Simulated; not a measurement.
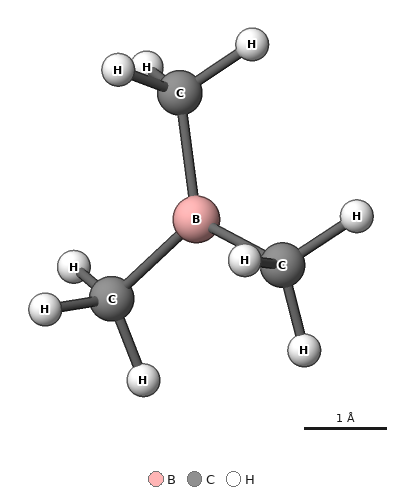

*The input geometry (ball-and-stick view, seen at a tilt).*

Bond lengths as drawn: B–C 1.57 Å and C–H 1.09 to 1.10 Å.

Run report: C$_{3}$H$_{9}$B, geometry relaxation (part 1 of 2)

- system: C$_{3}$H$_{9}$B
- method: RKS PBE0-D4/def2-TZVP

Figures and captions count atoms from 1; the log counts them from 0 in places.

Output
```
Functional definition: PBE0
  name "PBE0"
  cite "Adamo & Barone, J. Chem. Phys. 110, 6158 (1999) doi:10.1063/1.478522"
  cite "Perdew, Burke & Ernzerhof, Phys. Rev. Lett. 77, 3865 (1996) doi:10.1103/PhysRevLett.77.3865"
  parent pbe
  parameter a = 0.25
  parameter kappa = 0.804
  parameter beta = 0.06672455060314922
  exchange = (1 - a)*pbe_x(kappa = kappa, mu = beta*pi^2/3) + a*exact_x
  correlation = pbe_c(beta = beta)
1105 factors; their error is unknown
mean field evaluation 1: about -3918.2976 eV, gradient 7.5e1 eV
mean field evaluation 2: about -3915.4501 eV, gradient 7.7e1 eV
mean field evaluation 4: about -3931.0172 eV, gradient 2.6e0 eV
mean field evaluation 8: about -3931.0366 eV, gradient 4.3e-2 eV
mean field evaluation 16: about -3931.0193 eV, gradient 1.3e-5 eV
mean field -3931.01928281 eV, -144.4622941027 hartree, gradient 1.3e-5 eV, S^2 0.000000; 0 other end points of the search recorded, 0 dependent functions left out
the calculation of the forces begins
reference -3931.01931469 eV, -144.4622952744 hartree; 16, 16 occupied and 162, 162 virtual orbitals, 1105 factors
relax step   1: F+E_penalty+E_count = -3931.18769363 eV  Δ(F+E_penalty+E_count) = +0.000e0 eV  max|allowed force component| = 4.683e-1 eV/Å  Δτ_max = 0.0000 Å  (26 SCF iters, accepted)
these checks for a lower state are left out or cut short: starts, cluster_reference, orbital_swaps, neighbouring_geometries, increment
1105 factors; their error is unknown
mean field -3931.01858263 eV, -144.4622683715 hartree, gradient 1.1e-5 eV, S^2 0.000000; 0 other end points of the search recorded, 0 dependent functions left out
[... from here on the field's lines of each further geometry are left out, up to the last ...]
relax step   2: F+E_penalty+E_count = -3931.18657177 eV  Δ(F+E_penalty+E_count) = +1.122e-3 eV  max|allowed force component| = 5.511e-1 eV/Å  Δτ_max = 0.0914 Å  (26 SCF iters, rejected (line search))
relax step   3: F+E_penalty+E_count = -3931.19812829 eV  Δ(F+E_penalty+E_count) = -1.043e-2 eV  max|allowed force component| = 5.654e-2 eV/Å  Δτ_max = 0.0457 Å  (27 SCF iters, accepted)
relax step   4: F+E_penalty+E_count = -3931.20159443 eV  Δ(F+E_penalty+E_count) = -3.466e-3 eV  max|allowed force component| = 1.236e-2 eV/Å  Δτ_max = 0.0707 Å  (26 SCF iters, accepted)
relax step   5: F+E_penalty+E_count = -3931.20285842 eV  Δ(F+E_penalty+E_count) = -1.264e-3 eV  max|allowed force component| = 3.966e-2 eV/Å  Δτ_max = 0.0238 Å  (27 SCF iters, accepted)
relax step   6: F+E_penalty+E_count = -3931.18886328 eV  Δ(F+E_penalty+E_count) = +1.400e-2 eV  max|allowed force component| = 4.121e-1 eV/Å  Δτ_max = 0.1477 Å  (26 SCF iters, rejected (line search))
relax step   7: F+E_penalty+E_count = -3931.20767502 eV  Δ(F+E_penalty+E_count) = -4.817e-3 eV  max|allowed force component| = 1.422e-2 eV/Å  Δτ_max = 0.0739 Å  (26 SCF iters, accepted)
relax step   8: F+E_penalty+E_count = -3931.21007840 eV  Δ(F+E_penalty+E_count) = -2.403e-3 eV  max|allowed force component| = 9.825e-2 eV/Å  Δτ_max = 0.0580 Å  (26 SCF iters, accepted)
relax step   9: F+E_penalty+E_count = -3931.21250173 eV  Δ(F+E_penalty+E_count) = -2.423e-3 eV  max|allowed force component| = 1.286e-1 eV/Å  Δτ_max = 0.0479 Å  (26 SCF iters, accepted)
relax step  10: F+E_penalty+E_count = -3931.21511562 eV  Δ(F+E_penalty+E_count) = -2.614e-3 eV  max|allowed force component| = 1.421e-1 eV/Å  Δτ_max = 0.0590 Å  (26 SCF iters, accepted)
relax step  11: F+E_penalty+E_count = -3931.21705596 eV  Δ(F+E_penalty+E_count) = -1.940e-3 eV  max|allowed force component| = 1.280e-1 eV/Å  Δτ_max = 0.0509 Å  (26 SCF iters, accepted)
relax step  12: F+E_penalty+E_count = -3931.21759449 eV  Δ(F+E_penalty+E_count) = -5.385e-4 eV  max|allowed force component| = 1.377e-1 eV/Å  Δτ_max = 0.0516 Å  (28 SCF iters, accepted)
relax step  13: F+E_penalty+E_count = -3931.22066129 eV  Δ(F+E_penalty+E_count) = -3.067e-3 eV  max|allowed force component| = 2.126e-3 eV/Å  Δτ_max = 0.0177 Å  (28 SCF iters, accepted)
relax step  14: F+E_penalty+E_count = -3931.22081261 eV  Δ(F+E_penalty+E_count) = -1.513e-4 eV  max|allowed force component| = 1.263e-2 eV/Å  Δτ_max = 0.0180 Å  (27 SCF iters, accepted)
relax step  15: F+E_penalty+E_count = -3931.22088268 eV  Δ(F+E_penalty+E_count) = -7.006e-5 eV  max|allowed force component| = 1.197e-2 eV/Å  Δτ_max = 0.0159 Å  (27 SCF iters, accepted)
the calculation of the forces begins
reference -3931.05275040 eV, -144.4635240139 hartree; 16, 16 occupied and 162, 162 virtual orbitals, 1105 factors
relax step  16: F+E_penalty+E_count = -3931.22090076 eV  Δ(F+E_penalty+E_count) = -1.809e-5 eV  max|allowed force component| = 3.754e-3 eV/Å  Δτ_max = 0.0056 Å  (28 SCF iters, accepted)
1105 factors; their error is unknown
mean field evaluation 128: about -3931.0527 eV, gradient 9.4e-6 eV
```

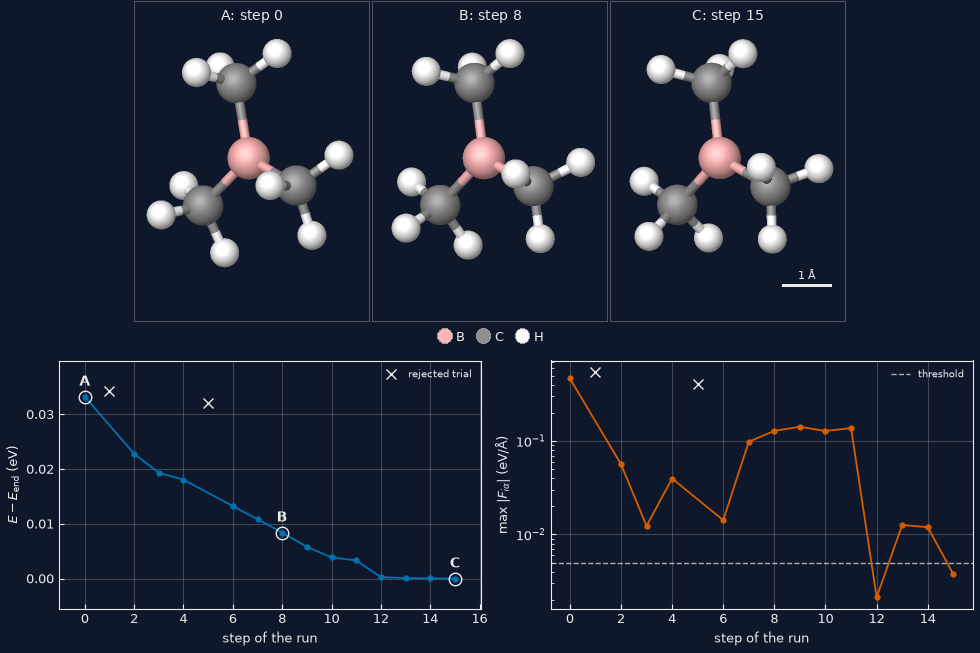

*Frames of the relaxation (ball-and-stick view, seen at a tilt) above the curves, on which the letters mark them (the first geometry is step 0 here and step 1 in the log).*

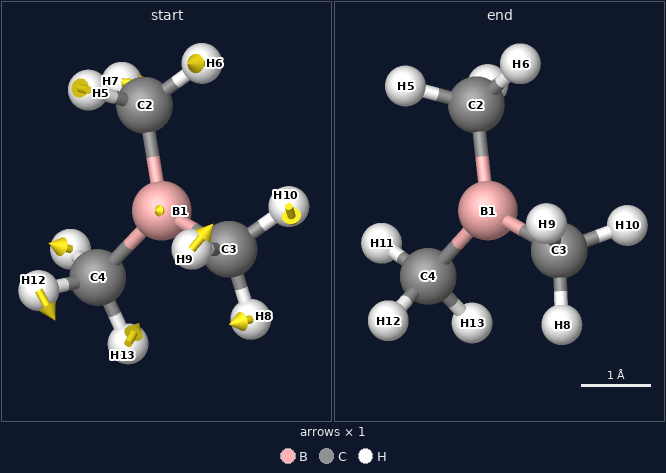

*Before (left) and after (right) the relaxation, at one scale (ball-and-stick view, seen at a tilt). The yellow arrows give the displacements, at true length.*

Over 15 geometry steps the energy falls by 0.033 eV. The largest force component goes from 0.47 to 0.0038 eV/Å. The line search rejected the trial steps at points 1, 5 (counted from 0) and went back. The largest moves after the best rigid fit, 0.51 Å, are those of H5 and H12. Largest moves by element: H 0.51 Å, B 0.14 Å, C 0.05 Å. Distances before and after: C2–H7 1.093 → 1.097 Å. Among the angles that change: B1–C3–H10 113.7° → 109.3°, B1–C2–H7 113.7° → 109.7°, B1–C3–H9 106.7° → 110.0°. (Atoms are counted from 1 in the order of the input.)

```
mean field -3931.05271813 eV, -144.4635228280 hartree, gradient 9.4e-6 eV, S^2 0.000000; 1 other end points of the search recorded, 0 dependent functions left out
the calculation of the forces begins
reference -3931.05275040 eV, -144.4635240139 hartree; 16, 16 occupied and 162, 162 virtual orbitals, 1105 factors
Total energy: -3931.22093303 eV, -144.4697046117 hartree
Atom 0 at     1.262963    -0.783887    -0.840435 Å, force    -0.003754     0.001195     0.001315 eV/Å
Atom 1 at     1.888768    -0.400668     0.546216 Å, force     0.002797    -0.001465     0.003171 eV/Å
Atom 2 at     1.170436     0.287732    -1.982493 Å, force     0.003126     0.003493    -0.002169 eV/Å
Atom 3 at     0.729441    -2.238825    -1.084940 Å, force    -0.001096    -0.002807    -0.002341 eV/Å
Atom 4 at     2.729430    -1.070157     0.768890 Å, force    -0.002373     0.002147    -0.000354 eV/Å
Atom 5 at     2.237036     0.630447     0.635802 Å, force    -0.000536    -0.001435     0.000003 eV/Å
Atom 6 at     1.162313    -0.591980     1.346137 Å, force     0.001875     0.000536    -0.002870 eV/Å
Atom 7 at     0.745337    -0.064979    -2.924521 Å, force     0.000386     0.000715     0.001389 eV/Å
Atom 8 at     2.163373     0.708501    -2.184111 Å, force    -0.003638    -0.000907     0.000403 eV/Å
Atom 9 at     0.573250     1.140240    -1.633554 Å, force     0.001502    -0.003386    -0.000644 eV/Å
Atom 10 at     0.805477    -2.916733    -0.232197 Å, force    -0.000196     0.000736    -0.001069 eV/Å
Atom 11 at     1.268702    -2.686674    -1.929731 Å, force    -0.001268     0.000914     0.002287 eV/Å
Atom 12 at    -0.317649    -2.205036    -1.410680 Å, force     0.003175     0.000264     0.000879 eV/Å
Dipole moment:     0.000138    -0.000103    -0.000045 e Å
```

Trajectory as extended XYZ (Å, eV, eV/Å), 16 frames, from step=1 to step=16
```
13
Properties=species:S:1:pos:R:3:forces:R:3 step=1 energy=-3931.18769
B     1.1317   -0.7451   -0.7967    0.4683  -0.1446  -0.1689
C     1.8433   -0.4077    0.5644   -0.1599   0.0723   0.0208
C     1.1344    0.3164   -1.9567   -0.1583  -0.0043   0.0660
C     0.6852   -2.2246   -1.0883   -0.1364   0.0948   0.0711
H     2.8950   -0.7111    0.4542   -0.0170  -0.0207  -0.0250
H     1.8585    0.6557    0.8160   -0.0015  -0.0072   0.0067
H     1.4566   -0.9739    1.4151    0.0084  -0.0028   0.0246
H     0.4111    0.1206   -2.7516    0.0017   0.0073  -0.0102
H     2.1295    0.2713   -2.4243   -0.0039  -0.0175   0.0311
H     1.0173    1.3459   -1.6095    0.0026   0.0219  -0.0033
H     0.4055   -2.7925   -0.1979    0.0039  -0.0175   0.0019
H     1.5599   -2.7367   -1.5169   -0.0003   0.0306   0.0024
H    -0.1090   -2.3106   -1.8336   -0.0076  -0.0124  -0.0173
13
Properties=species:S:1:pos:R:3:forces:R:3 step=2 energy=-3931.18657 accepted=F
B     1.2145   -0.7702   -0.8261   -0.5511   0.1615   0.1988
C     1.8497   -0.4070    0.5670    0.1344  -0.0535  -0.1304
C     1.1386    0.3162   -1.9613    0.1647  -0.1058  -0.0088
C     0.6885   -2.2291   -1.0912    0.1911   0.0256  -0.0378
H     2.9084   -0.7030    0.5038    0.0172   0.0124   0.0674
H     1.8439    0.6591    0.8079   -0.0002  -0.0209  -0.0361
H     1.4334   -0.9686    1.4078   -0.0026  -0.0103  -0.0463
H     0.4006    0.1135   -2.7412    0.0196  -0.0246   0.0208
H     2.1230    0.3090   -2.4549   -0.0118   0.0547  -0.0434
H     1.0014    1.3362   -1.5914    0.0151  -0.0392   0.0255
H     0.4032   -2.7795   -0.1912    0.0269   0.0248  -0.0026
H     1.5351   -2.7789   -1.5315   -0.0361  -0.0616  -0.0138
H    -0.1214   -2.2896   -1.8232    0.0328   0.0368   0.0065
13
Properties=species:S:1:pos:R:3:forces:R:3 step=3 energy=-3931.19813
B     1.1717   -0.7575   -0.8103    0.0326  -0.0067  -0.0085
C     1.8463   -0.4055    0.5623    0.0201   0.0129   0.0509
C     1.1364    0.3116   -1.9580   -0.0023   0.0403  -0.0410
C     0.6890   -2.2242   -1.0874   -0.0228  -0.0565  -0.0121
H     2.8952   -0.7322    0.4936   -0.0073  -0.0079  -0.0075
H     1.8745    0.6606    0.7992   -0.0063   0.0043  -0.0145
H     1.4271   -0.9508    1.4122   -0.0109  -0.0023  -0.0095
H     0.4240    0.1033   -2.7594   -0.0049  -0.0148   0.0051
H     2.1339    0.3118   -2.4234    0.0010  -0.0037   0.0120
H     0.9850    1.3338   -1.6003   -0.0045  -0.0077   0.0145
H     0.4303   -2.7968   -0.1936    0.0060   0.0118   0.0113
H     1.5357   -2.7523   -1.5525    0.0003   0.0138  -0.0030
H    -0.1302   -2.2937   -1.8079   -0.0009   0.0165   0.0023
13
Properties=species:S:1:pos:R:3:forces:R:3 step=4 energy=-3931.20159
B     1.1843   -0.7614   -0.8143    0.0100  -0.0042  -0.0033
C     1.8511   -0.4024    0.5610   -0.0059   0.0019  -0.0022
C     1.1398    0.3076   -1.9628   -0.0040  -0.0011   0.0055
C     0.6935   -2.2274   -1.0855   -0.0022   0.0055   0.0043
H     2.8809   -0.7880    0.5297    0.0027  -0.0063   0.0010
H     1.9232    0.6675    0.7687    0.0061  -0.0039   0.0057
H     1.3799   -0.9055    1.4101   -0.0030   0.0124   0.0032
H     0.4623    0.0694   -2.7855    0.0057   0.0061  -0.0048
H     2.1518    0.3660   -2.3901    0.0047   0.0036   0.0015
H     0.9244    1.3155   -1.5963   -0.0103  -0.0016  -0.0079
H     0.4881   -2.8136   -0.1870    0.0001  -0.0069  -0.0070
H     1.5077   -2.7429   -1.6167    0.0015   0.0002  -0.0074
H    -0.1682   -2.2767   -1.7569   -0.0053  -0.0055   0.0113
13
Properties=species:S:1:pos:R:3:forces:R:3 step=5 energy=-3931.20286
B     1.1889   -0.7629   -0.8158   -0.0397   0.0125   0.0151
C     1.8517   -0.4018    0.5607    0.0327  -0.0018   0.0075
C     1.1402    0.3068   -1.9633    0.0241   0.0050  -0.0242
C     0.6942   -2.2277   -1.0852    0.0196  -0.0308  -0.0071
H     2.8752   -0.8069    0.5417   -0.0207  -0.0007   0.0063
H     1.9419    0.6686    0.7597    0.0024  -0.0097   0.0008
H     1.3653   -0.8880    1.4120    0.0010   0.0134  -0.0176
H     0.4775    0.0597   -2.7957    0.0068   0.0044   0.0052
H     2.1570    0.3842   -2.3778   -0.0145   0.0081   0.0117
H     0.9028    1.3110   -1.5984   -0.0044  -0.0204  -0.0040
H     0.5082   -2.8212   -0.1868    0.0009   0.0041  -0.0121
H     1.4976   -2.7393   -1.6379   -0.0196   0.0115  -0.0005
H    -0.1819   -2.2745   -1.7388    0.0112   0.0045   0.0189
```

Timing: the PBE0-D4/def2-TZVP relaxation behind this (13 atoms in its input) took 39 s on one NVIDIA H100 GPU, with 4 threads of AMD EPYC 7R13. The command was `dft run in.yaml --threads 4 --pin off --events-out ev --progress --plain --max-ram 66560MiB --backend cuda --devices 0, --max-vram 37GiB`. The host and GPU were shared, so the time is rough. The program was a development build.
